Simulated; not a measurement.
# HfGeTe: one candidate structure, part 3 of 4

Aim: relax HfGeTe from this start, structure reported for this formula (P4/nmm, No. 129), and see where it ends.

DFT PBE, scalar-relativistic, plane waves, PAW. Earlier steps stand in the parts before.

### Step 4. Relaxing cell and atoms

The input, input.yaml:

```yaml
crystal:
  lattice:
    - [3.9107076147, 0.0, 0.0]
    - [0.0, 3.9107076147, 0.0]
    - [0.0, 0.0, 8.4870222816]
  atoms:
    - { symbol: Hf, position: [0.0, 0.5, 0.2468740737] }
    - { symbol: Hf, position: [0.5, 0.0, 0.7531259263] }
    - { symbol: Ge, position: [0.0, 0.0, 0.0] }
    - { symbol: Ge, position: [0.5, 0.5, 0.0] }
    - { symbol: Te, position: [0.0, 0.5, 0.6208557651] }
    - { symbol: Te, position: [0.5, 0.0, 0.3791442349] }
basis:
  ecutwfc: 420
kpoints:
  mp_grid: { grid: [10, 10, 4] }
hamiltonian:
  xc: pbe
scf:
  occupations: { method: gaussian, width: 0.01 }
output:
  forces: true
  stress: true
  eigenvalues: true
relax:
  adjacent_minimum: "off"
  f_tol: 0.01
  max_steps: 80
  cell: { stress_tol: 0.05 }
```

Started as:

```
dft run input.yaml --threads 1 --pin off --max-ram 2560MiB --backend cpu --events-out ev --progress --plain --runs-dir out
```

Log:

```text
Warning: RAYON_NUM_THREADS=1 ignored (pool sized by the plan → 1); use --threads N
Engine: dft, x86_64-unknown-linux-gnu
Pseudopotentials: kind: paw
Pseudopotential: Hf, paw, valence charge 26, recommended cutoff 420 eV (normal), Hf.paw
Pseudopotential: Ge, paw, valence charge 14, recommended cutoff 420 eV (normal), Ge.paw
Pseudopotential: Te, paw, valence charge 16, recommended cutoff 420 eV (normal), Te.paw
Functional definition: PBE
  parameter kappa = 0.804
  parameter beta = 0.06672455060314922
  exchange = pbe_x(kappa = kappa, mu = beta*pi^2/3)
  correlation = pbe_c(beta = beta)
Crystal: 6 atoms, lattice volume = 129.797 Å³
Basis set: ecut = 420 eV, 2581 PW (Γ), exchange–correlation on 54×54×120 points (8 copies of the dense FFT grid, shifted against one another)
Bands: 68, of which v1, the nominal top of the filled ones, is band 56 counted from 1 (55 counted from 0)
Symmetry: 16 space group operations
Space group: P4/nmm (ITA 129), of the structure as read, at distance tolerance 5.1e-5 Å
k-points: 63 of 400
Non-local potential: Hf, projectors of the file, l = 0: 3, l = 1: 2, l = 2: 2, l = 3: 3
Non-local potential: Ge, projectors of the file, l = 0: 2, l = 1: 2, l = 2: 3, l = 3: 1
Non-local potential: Te, projectors of the file, l = 0: 2, l = 1: 2, l = 2: 2, l = 3: 2
PAW form: soft (Blöchl's): semilocal exchange-correlation on the pseudo side does not see the compensation charge
PAW one-centre angular grid: Hf, 590 points (default); XC on 64 Gauss nodes
PAW one-centre angular grid: Ge, 590 points (default); XC on 64 Gauss nodes
PAW one-centre angular grid: Te, 590 points (default); XC on 64 Gauss nodes
Initial density: superposition of atomic densities (neutral atoms: chi_scale 0, normalization atom), corrected by the library's trained network
Initial wavefunctions: pseudopotential atomic-orbital guess
Functional: x = pbe(κ = 0.804, μ = 0.2195149727645171), c = pbe(β = 0.06672455060314922)
SCF iter   1: F=—  HF=-53996.539818 eV  |F-HF|=—  |Δ(HF+E_count)|=         —  Δρ=2.76e-3  dr2=1.03e-2  ethr=1.77e-3  ⟨swp⟩=6.0  Hψ=14753  notcnv=0  defer=15
preconditioner: auto → Resta (q_TF=auto, 2.662 Å⁻¹)  ε∞=4.2  [insulator: Δε(μ)=0.014 eV  Ē_g=15.924 eV  σ=0.010 eV  W_gap=0.68  n_scr=38 (ndim 8)  ℏωp=28.4 eV  f_vac=0.000  D(μ)=2.54/eV (n_scr^D=16)  ε∞_Penn≈4.2]
SCF iter   2: F=—  HF=-53996.541316 eV  |F-HF|=—  |Δ(HF+E_count)|=   1.50e-3  Δρ=1.59e-3  dr2=2.15e-3  ethr=9.17e-6  ⟨swp⟩=2.6  Hψ=8215  notcnv=0  defer=321
preconditioner: auto → Kerker (q_TF=auto, 2.662 Å⁻¹)  [metal: Δε(μ)=0.005 eV  Ē_g=15.935 eV  σ=0.010 eV  W_gap=0.26  n_scr=38 (ndim 8)  ℏωp=28.4 eV  f_vac=0.000  D(μ)=4.51/eV (n_scr^D=38)]
SCF iter   3: F=—  HF=-53996.542872 eV  |F-HF|=—  |Δ(HF+E_count)|=   1.56e-3  Δρ=3.61e-4  dr2=2.07e-4  ethr=1.92e-6  ⟨swp⟩=2.0  Hψ=5557  notcnv=0  defer=321
SCF iter   4: F=—  HF=-53996.542925 eV  |F-HF|=—  |Δ(HF+E_count)|=   5.37e-5  Δρ=1.71e-4  dr2=7.94e-5  ethr=1.85e-7  ⟨swp⟩=2.0  Hψ=6294  notcnv=0  defer=321
SCF iter   5: F=—  HF=-53996.542949 eV  |F-HF|=—  |Δ(HF+E_count)|=   2.35e-5  Δρ=4.85e-5  dr2=3.64e-6  ethr=7.09e-8  ⟨swp⟩=2.0  Hψ=6360  notcnv=0  defer=321
SCF iter   6: F=—  HF=-53996.542948 eV  |F-HF|=—  |Δ(HF+E_count)|=   5.36e-7  Δρ=2.33e-5  dr2=1.17e-6  ethr=3.25e-9  ⟨swp⟩=2.0  Hψ=7445  notcnv=0  defer=321
SCF iter   7: F=—  HF=-53996.542948 eV  |F-HF|=—  |Δ(HF+E_count)|=   1.61e-7  Δρ=1.12e-5  dr2=3.49e-7  ethr=1.05e-9  ⟨swp⟩=2.0  Hψ=6731  notcnv=0  defer=321
SCF iter   8: F=-53996.542948 eV  HF=-53996.542948 eV  |F-HF|=2.33e-8  |Δ(HF+E_count)|=   5.31e-8  Δρ=4.63e-6  dr2=4.80e-8  ethr=8.93e-11  ⟨swp⟩=7.1  Hψ=18706  notcnv=0
SCF 1 converged in 8 iterations: F = -53996.542948 eV  dr2 = 4.80e-8
relax step   1: F+E_penalty+E_count = -53996.54294800 eV  Δ(F+E_penalty+E_count) = +0.000e0 eV  max|allowed force component| = 3.771e-2 eV/Å  Δτ_max = 0.0000 Å  P = +0.110 GPa  Ω = 129.797 Å³  (8 SCF iters, dr2 threshold 1.00e-7 eV, accepted)
Crystal: 6 atoms, lattice volume = 130.150 Å³
Basis set: ecut = 420 eV, 2589 PW (Γ), exchange–correlation on 54×54×120 points (8 copies of the dense FFT grid, shifted against one another)
Initial density: handed on by an earlier stage of this run
Initial wavefunctions: those handed on with the density
iter 1 solved again at ethr=5.08e-6 eV; its pass at ethr=3.10e-3 eV (dr2=5.69e-3 eV) is discarded
SCF iter   1: F=—  HF=-53996.549028 eV  |F-HF|=—  |Δ(HF+E_count)|=         —  Δρ=1.31e-3  dr2=6.13e-3  ethr=5.08e-6  ⟨swp⟩=3.3  Hψ=20466  notcnv=0
preconditioner: auto → Resta (q_TF=auto, 2.661 Å⁻¹)  ε∞=4.2  [insulator: Δε(μ)=0.025 eV  Ē_g=15.927 eV  σ=0.010 eV  W_gap=0.92  n_scr=38 (ndim 8)  ℏωp=28.4 eV  f_vac=0.000  D(μ)=0.78/eV (n_scr^D=2)  ε∞_Penn≈4.2]
SCF iter   2: F=—  HF=-53996.548051 eV  |F-HF|=—  |Δ(HF+E_count)|=   9.76e-4  Δρ=7.45e-4  dr2=1.47e-3  ethr=5.08e-6  ⟨swp⟩=2.1  Hψ=5147  notcnv=0
SCF iter   3: F=—  HF=-53996.547718 eV  |F-HF|=—  |Δ(HF+E_count)|=   3.34e-4  Δρ=1.43e-4  dr2=3.54e-5  ethr=1.31e-6  ⟨swp⟩=2.0  Hψ=5671  notcnv=0
SCF iter   4: F=—  HF=-53996.547765 eV  |F-HF|=—  |Δ(HF+E_count)|=   4.76e-5  Δρ=4.74e-5  dr2=2.75e-6  ethr=3.16e-8  ⟨swp⟩=2.0  Hψ=6687  notcnv=0
iter 5 did not close the SCF: its close was put off for the readings that it lacked (scf_convergence_deferred on its scf_iter line)
SCF iter   5: F=-53996.547764 eV  HF=-53996.547764 eV  |F-HF|=1.08e-7  |Δ(HF+E_count)|=   1.49e-6  Δρ=1.96e-5  dr2=3.79e-7  ethr=2.46e-9  ⟨swp⟩=2.0  Hψ=6747  notcnv=0
SCF iter   6: F=-53996.547764 eV  HF=-53996.547764 eV  |F-HF|=1.55e-8  |Δ(HF+E_count)|=   3.52e-8  Δρ=4.60e-6  dr2=2.42e-8  ethr=3.39e-10  ⟨swp⟩=3.1  Hψ=15932  notcnv=0
SCF 2 converged in 6 iterations: F = -53996.547764 eV  dr2 = 2.42e-8
relax step   2: F+E_penalty+E_count = -53996.54776372 eV  Δ(F+E_penalty+E_count) = -4.816e-3 eV  max|allowed force component| = 1.069e-1 eV/Å  Δτ_max = 0.0024 Å  P = -0.170 GPa  Ω = 130.150 Å³  energy of the carried Pulay correction = -8.083e-5 eV  (6 SCF iters, dr2 threshold 6.00e-7 eV, accepted)
Crystal: 6 atoms, lattice volume = 130.445 Å³
iter 1 solved again at ethr=7.11e-6 eV; its pass at ethr=3.10e-3 eV (dr2=7.97e-3 eV) is discarded
SCF iter   1: F=—  HF=-53996.550306 eV  |F-HF|=—  |Δ(HF+E_count)|=         —  Δρ=1.73e-3  dr2=7.67e-3  ethr=7.11e-6  ⟨swp⟩=3.2  Hψ=15080  notcnv=0
preconditioner: auto → Resta (q_TF=auto, 2.660 Å⁻¹)  ε∞=4.2  [insulator: Δε(μ)=0.019 eV  Ē_g=15.941 eV  σ=0.010 eV  W_gap=0.72  n_scr=38 (ndim 8)  ℏωp=28.3 eV  f_vac=0.000  D(μ)=1.98/eV (n_scr^D=8)  ε∞_Penn≈4.2]
SCF iter   2: F=—  HF=-53996.548926 eV  |F-HF|=—  |Δ(HF+E_count)|=   1.38e-3  Δρ=8.45e-4  dr2=1.18e-3  ethr=6.85e-6  ⟨swp⟩=3.0  Hψ=5530  notcnv=0
SCF iter   3: F=—  HF=-53996.548678 eV  |F-HF|=—  |Δ(HF+E_count)|=   2.48e-4  Δρ=1.85e-4  dr2=3.52e-5  ethr=1.05e-6  ⟨swp⟩=2.1  Hψ=5971  notcnv=0
SCF iter   4: F=—  HF=-53996.548711 eV  |F-HF|=—  |Δ(HF+E_count)|=   3.31e-5  Δρ=5.44e-5  dr2=3.28e-6  ethr=3.14e-8  ⟨swp⟩=2.0  Hψ=7794  notcnv=0
iter 5 did not close the SCF: its close was put off for the readings that it lacked (scf_convergence_deferred on its scf_iter line)
SCF iter   5: F=-53996.548707 eV  HF=-53996.548707 eV  |F-HF|=1.76e-8  |Δ(HF+E_count)|=   4.91e-6  Δρ=2.35e-5  dr2=5.83e-7  ethr=2.93e-9  ⟨swp⟩=2.0  Hψ=7815  notcnv=0
SCF iter   6: F=-53996.548707 eV  HF=-53996.548707 eV  |F-HF|=2.05e-8  |Δ(HF+E_count)|=   1.06e-7  Δρ=5.85e-6  dr2=4.02e-8  ethr=5.21e-10  ⟨swp⟩=3.0  Hψ=16039  notcnv=0
SCF 3 converged in 6 iterations: F = -53996.548707 eV  dr2 = 4.02e-8
relax step   3: F+E_penalty+E_count = -53996.54870664 eV  Δ(F+E_penalty+E_count) = -9.429e-4 eV  max|allowed force component| = 5.890e-2 eV/Å  Δτ_max = 0.0171 Å  P = -0.172 GPa  Ω = 130.445 Å³  energy of the carried Pulay correction = -1.482e-4 eV  (6 SCF iters, dr2 threshold 6.00e-7 eV, accepted)
Crystal: 6 atoms, lattice volume = 130.128 Å³
iter 1 solved again at ethr=8.99e-7 eV; its pass at ethr=3.10e-3 eV (dr2=1.01e-3 eV) is discarded
SCF iter   1: F=—  HF=-53996.549701 eV  |F-HF|=—  |Δ(HF+E_count)|=         —  Δρ=6.29e-4  dr2=1.01e-3  ethr=8.99e-7  ⟨swp⟩=2.6  Hψ=17117  notcnv=0
preconditioner: auto → Resta (q_TF=auto, 2.661 Å⁻¹)  ε∞=4.2  [insulator: Δε(μ)=0.034 eV  Ē_g=15.938 eV  σ=0.010 eV  W_gap=0.80  n_scr=38 (ndim 8)  ℏωp=28.4 eV  f_vac=0.000  D(μ)=2.13/eV (n_scr^D=8)  ε∞_Penn≈4.2]
SCF iter   2: F=—  HF=-53996.549508 eV  |F-HF|=—  |Δ(HF+E_count)|=   1.93e-4  Δρ=3.08e-4  dr2=2.24e-4  ethr=8.99e-7  ⟨swp⟩=2.0  Hψ=6960  notcnv=0
SCF iter   3: F=—  HF=-53996.549459 eV  |F-HF|=—  |Δ(HF+E_count)|=   4.97e-5  Δρ=6.06e-5  dr2=6.10e-6  ethr=2.00e-7  ⟨swp⟩=2.0  Hψ=7470  notcnv=0
SCF iter   4: F=—  HF=-53996.549473 eV  |F-HF|=—  |Δ(HF+E_count)|=   1.49e-5  Δρ=2.40e-5  dr2=5.70e-7  ethr=5.45e-9  ⟨swp⟩=2.0  Hψ=7814  notcnv=0
iter 5 did not close the SCF: its close was put off for the readings that it lacked (scf_convergence_deferred on its scf_iter line)
SCF iter   5: F=-53996.549473 eV  HF=-53996.549473 eV  |F-HF|=6.54e-8  |Δ(HF+E_count)|=   4.30e-7  Δρ=9.18e-6  dr2=1.01e-7  ethr=5.09e-10  ⟨swp⟩=2.0  Hψ=7808  notcnv=0
SCF iter   6: F=-53996.549473 eV  HF=-53996.549473 eV  |F-HF|=2.34e-9  |Δ(HF+E_count)|=   5.09e-9  Δρ=3.01e-6  dr2=1.17e-8  ethr=9.03e-11  ⟨swp⟩=2.3  Hψ=15774  notcnv=0
SCF 4 converged in 6 iterations: F = -53996.549473 eV  dr2 = 1.17e-8
relax step   4: F+E_penalty+E_count = -53996.54947293 eV  Δ(F+E_penalty+E_count) = -7.663e-4 eV  max|allowed force component| = 9.272e-3 eV/Å  Δτ_max = 0.0092 Å  P = -0.016 GPa  Ω = 130.128 Å³  energy of the carried Pulay correction = -7.580e-5 eV  (6 SCF iters, dr2 threshold 2.17e-7 eV, accepted)
Initial wavefunctions: pseudopotential atomic-orbital guess (no wavefunctions were taken with the density)
iter 1 solved again at ethr=3.66e-8 eV; its pass at ethr=3.10e-3 eV (dr2=4.10e-5 eV) is discarded
SCF iter   1: F=—  HF=-53996.549241 eV  |F-HF|=—  |Δ(HF+E_count)|=         —  Δρ=2.08e-4  dr2=1.19e-6  ethr=3.66e-8  ⟨swp⟩=4.0  Hψ=27920  notcnv=0
preconditioner: auto → Resta (q_TF=auto, 2.661 Å⁻¹)  ε∞=4.2  [insulator: Δε(μ)=0.030 eV  Ē_g=15.938 eV  σ=0.010 eV  W_gap=0.77  n_scr=38 (ndim 8)  ℏωp=28.4 eV  f_vac=0.000  D(μ)=1.96/eV (n_scr^D=8)  ε∞_Penn≈4.2]
SCF iter   2: F=—  HF=-53996.549476 eV  |F-HF|=—  |Δ(HF+E_count)|=   2.35e-4  Δρ=1.05e-4  dr2=3.06e-7  ethr=1.06e-9  ⟨swp⟩=2.0  Hψ=5076  notcnv=0
SCF iter   3: F=—  HF=-53996.549545 eV  |F-HF|=—  |Δ(HF+E_count)|=   6.91e-5  Δρ=1.02e-6  dr2=8.94e-10  ethr=2.73e-10  ⟨swp⟩=1.8  Hψ=4483  notcnv=0
SCF iter   4: F=—  HF=-53996.549545 eV  |F-HF|=—  |Δ(HF+E_count)|=  6.91e-10  Δρ=4.65e-7  dr2=2.55e-10  ethr=1.00e-12  ⟨swp⟩=2.0  Hψ=7818  notcnv=0
iter 5 did not close the SCF: its close was put off for the readings that it lacked (scf_convergence_deferred on its scf_iter line)
SCF iter   5: F=-53996.549545 eV  HF=-53996.549545 eV  |F-HF|=4.37e-11  |Δ(HF+E_count)|=  1.53e-10  Δρ=2.12e-7  dr2=5.85e-11  ethr=1.00e-12  ⟨swp⟩=1.6  Hψ=4614  notcnv=0
SCF iter   6: F=-53996.549545 eV  HF=-53996.549545 eV  |F-HF|=2.18e-11  |Δ(HF+E_count)|=  5.09e-11  Δρ=6.48e-8  dr2=6.99e-12  ethr=1.00e-12  ⟨swp⟩=3.0  Hψ=15364  notcnv=0
SCF 5 converged in 6 iterations: F = -53996.549545 eV  dr2 = 6.99e-12
relax step   5: F+E_penalty+E_count = -53996.54954481 eV  Δ(F+E_penalty+E_count) = -7.188e-5 eV  max|allowed force component| = 9.196e-3 eV/Å  Δτ_max = 0.0000 Å  P = -0.016 GPa  Ω = 130.128 Å³  stress off target by 4.32e-2 GPa  SCF on the basis re-selected at this cell (its energy is not comparable with the rows above)  (6 SCF iters)
basis re-selected at this cell: Δ(F+E_penalty+E_count) = -7.188e-5 eV, ΔP = +0.000 GPa vs the last step (what re-selecting the basis moved, of the pressure what is left beyond the Pulay correction that the steps carried, after the strain that the cell walked since its last selection, with what the two solves' SCF thresholds leave and, on support functions, any second-order correction that the steps lacked; it is no measure of the basis error at this ecutwfc). This SCF's stress stands 4.32e-2 GPa from its target on what of the cell is left free (relax.cell.stress_tol is 5.00e-2 GPa) and its largest allowed force component is 9.20e-3 eV/Å (relax.f_tol is 1.00e-2 eV/Å): within both
SCF converged after 6 iterations
Free energy (F): -53996.549545 eV
Harris-Foulkes:  -53996.549545 eV  (|F-HF|=2.18e-11)
Internal energy: -53996.549447 eV  (E = F + TS)
E sigma→0 (E₀):  -53996.549496 eV
Entropy (-TS):   -0.000098 eV (-0.016 meV/atom)
Fermi energy:    15.591205 eV
--- Per-component energies (eV) ---
  E_band       = -625.931225
  E_kinetic    = 1430.382982
  E_local      = -17572.885775  (includes V_loc(G=0)·N_el)
  E_nonlocal   = -2273.652326
  E_hartree    = 8597.303187
  E_xc         = -1000.996613
  E_vxc        = -872.174275  (∫ρ·V_xc dr)
  E_paw        = -27216.635541  (= ΣΔE_a)
  E_vpaw       = 1467.791576  (= ΣTr[D̂ρ^β])
  E_aug_tail   = 0.000243  (compensation charges beyond the density's cutoff)
  E_ewald      = -15960.065603
  E_smearing   = -0.000098  (= −TS)
  E_closure    = 0.000000  (closes the sum)
  Σ components = -53996.549545   (vs F -53996.549545, Δ=0.00e0)
--- Forces (eV/Å), atoms counted from 1 ---
  atom   1  Hf     0.00000000     0.00000000     0.00770394
  atom   2  Hf     0.00000000     0.00000000    -0.00770394
  atom   3  Ge     0.00000000     0.00000000     0.00000000
  atom   4  Ge     0.00000000     0.00000000     0.00000000
  atom   5  Te     0.00000000     0.00000000     0.00919618
  atom   6  Te     0.00000000     0.00000000    -0.00919618
  max |Σ_I F_I| component: 3.47e-18 eV/Å
--- Stress (GPa, compression-positive) ---
       -0.002732       0.000000       0.000000
        0.000000      -0.002732       0.000000
        0.000000       0.000000      -0.043219
  P = ⅓ Tr σ = -0.0162 GPa (-0.162 kbar)
--- Band table (eV; the first three rows and the last of 63) ---
  k-point 0: bands = ["-47.2728", "-47.2727", "-21.7836", "-21.7719", "-21.7711", "-21.7663", "-21.7663", "-21.7643", "-21.7599", "-21.7517", "-21.7517", "-21.7498", "-15.9314", "-15.9314", "-15.9306", "-15.9306", "-15.8945", "-15.8830", "-9.0053", "-8.9309", "-8.8139", "-8.8139", "-8.8138", "-8.7932", "-8.7514", "-8.7514", "-8.7198", "-8.7060", "1.8968", "2.7210", "2.7210", "2.7211", "2.7211", "2.7331", "2.7433", "2.7456", "2.7526", "2.7528", "2.7557", "2.7559", "2.7559", "2.7578", "2.7578", "3.8391", "4.1638", "10.5587", "10.8191", "10.9990", "12.3009", "12.3009", "12.9872", "12.9872", "13.4868", "14.4092", "14.4092", "15.1401", "15.4440", "15.5397", "16.8604", "16.9761", "17.1221", "17.1221", "18.4481", "19.5512", "19.9496", "20.0231", "20.0231", "20.5329"]
  k-point 1: bands = ["-47.2728", "-47.2727", "-21.7836", "-21.7719", "-21.7711", "-21.7663", "-21.7663", "-21.7643", "-21.7599", "-21.7517", "-21.7517", "-21.7498", "-15.9315", "-15.9315", "-15.9305", "-15.9305", "-15.8929", "-15.8847", "-9.0053", "-8.9309", "-8.8139", "-8.8139", "-8.8138", "-8.7932", "-8.7514", "-8.7514", "-8.7198", "-8.7060", "1.9532", "2.7209", "2.7209", "2.7211", "2.7211", "2.7315", "2.7434", "2.7454", "2.7526", "2.7528", "2.7561", "2.7561", "2.7562", "2.7577", "2.7577", "3.4504", "4.5550", "9.8152", "11.0063", "11.8581", "12.3307", "12.3307", "12.9203", "12.9203", "13.4132", "14.4579", "14.4579", "14.5240", "15.6052", "15.6296", "16.8765", "16.9589", "17.1902", "17.1902", "18.4092", "19.4384", "19.5657", "19.7982", "19.7982", "20.0326"]
  k-point 2: bands = ["-47.2728", "-47.2727", "-21.7836", "-21.7719", "-21.7710", "-21.7663", "-21.7663", "-21.7643", "-21.7599", "-21.7517", "-21.7517", "-21.7498", "-15.9316", "-15.9316", "-15.9305", "-15.9305", "-15.8893", "-15.8882", "-9.0053", "-8.9309", "-8.8139", "-8.8139", "-8.8138", "-8.7932", "-8.7514", "-8.7514", "-8.7198", "-8.7060", "2.0205", "2.7209", "2.7209", "2.7212", "2.7212", "2.7285", "2.7436", "2.7453", "2.7527", "2.7527", "2.7563", "2.7563", "2.7570", "2.7574", "2.7574", "3.2186", "4.7831", "9.4770", "11.0137", "12.3669", "12.3669", "12.8498", "12.8498", "13.1809", "13.1835", "13.3466", "14.5039", "14.5039", "15.8275", "15.8874", "16.9107", "16.9236", "17.2667", "17.2667", "17.9334", "19.0679", "19.5842", "19.5842", "19.6007", "20.0102"]
  k-point 62: bands = ["-47.2706", "-47.2706", "-21.7818", "-21.7818", "-21.7701", "-21.7701", "-21.7585", "-21.7585", "-21.7516", "-21.7516", "-21.7504", "-21.7504", "-15.9803", "-15.9803", "-15.9796", "-15.9796", "-15.8744", "-15.8744", "-8.9109", "-8.9109", "-8.8507", "-8.8507", "-8.8216", "-8.8216", "-8.7460", "-8.7460", "-8.7133", "-8.7133", "2.7221", "2.7221", "2.7221", "2.7221", "2.7263", "2.7263", "2.7508", "2.7508", "2.7535", "2.7535", "2.7541", "2.7541", "2.7561", "2.7561", "4.1025", "4.1025", "7.4743", "7.4743", "9.6474", "9.6474", "9.9308", "9.9308", "12.0354", "12.0354", "12.5808", "12.5808", "13.4249", "13.4249", "16.4241", "16.4241", "17.8812", "17.8812", "18.3008", "18.3008", "19.1158", "19.1158", "20.1311", "20.1311", "20.2961", "20.2961"]
--- Relaxed structure (4 steps of the walk, 4 accepted, 1 SCFs on fresh bases) ---
  F+E_penalty+E_count = -53996.54954481 eV   max|allowed force component| = 9.196e-3 eV/Å   (the final SCF, on the basis selected at the relaxed cell)
  cell:  # Å, volume = 130.1284 Å³
    - [3.8893413619553594, 0.0, 0.0]
    - [0.0, 3.8893413619553594, 0.0]
    - [0.0, 0.0, 8.60240476817095]
  atoms:
    - { symbol: Hf, position: [-1.1157661119564575e-35, 0.5, 0.2454274502396577] }
    - { symbol: Hf, position: [0.5, 4.80933668946749e-38, 0.7545725497603423] }
    - { symbol: Ge, position: [1.0195793781671078e-35, 2.1642015102603705e-36, 1.8154117008154277e-34] }
    - { symbol: Ge, position: [0.5, 0.5, 2.7231175512231414e-34] }
    - { symbol: Te, position: [-1.3466142730508972e-36, 0.5, 0.6220792334688032] }
    - { symbol: Te, position: [0.5, 4.80933668946749e-38, 0.3779207665311966] }
```

It took 2.1 min on 1 thread of Intel Xeon Platinum 8259CL at 2.50GHz (Skylake/Cascade Lake), shared host; peak memory 0.8 GiB.

The steps of the relaxation:

```
step  E - E(step 1) (eV/cell)  largest force component (eV/Å)  pressure (GPa)  volume (Å³)
   1                   0.0000                          0.0377            0.11       129.80
   2                  -0.0048                          0.1069           -0.17       130.15
   3                  -0.0058                          0.0589           -0.17       130.45
   4                  -0.0065                          0.0093           -0.02       130.13
   5                  -0.0066                          0.0092           -0.02       130.13
```

Step 1 is the start. Step 5 repeats the geometry before it on a plane-wave basis chosen anew for that cell, so its energy need not be comparable with the rows above.

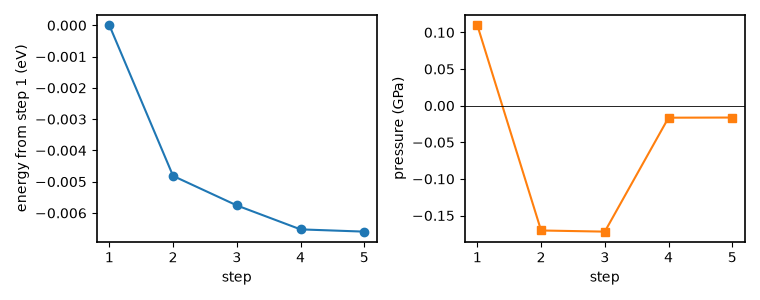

Energy and pressure along the relaxation.

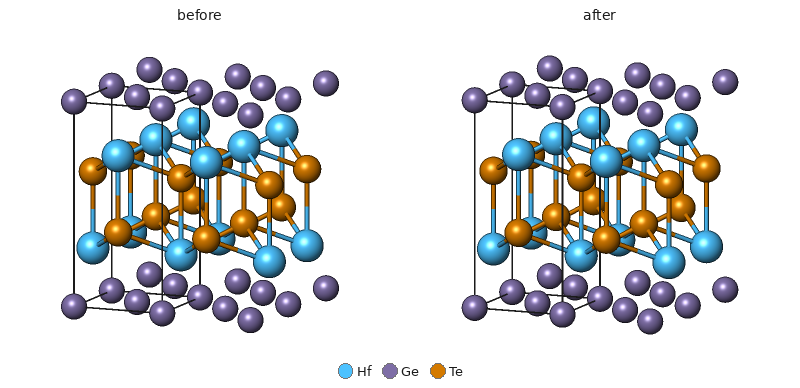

The structure before (left) and after (right) the relaxation, drawn at the same scale.

|  | before | after | change |
| --- | --- | --- | --- |
| a (Å) | 3.911 | 3.889 | -0.5 % |
| b (Å) | 3.911 | 3.889 | -0.5 % |
| c (Å) | 8.487 | 8.602 | +1.4 % |
| volume (Å³/atom) | 21.63 | 21.69 | +0.3 % |
| shortest distance (Å) | 2.765 | 2.750 | -0.5 % |
| space group (0.01 Å) | P4/nmm | P4/nmm | same |

The run keeps the 16 symmetry operations of the start, so it could not have lowered the symmetry.

(Continued in part 4 of 4.)
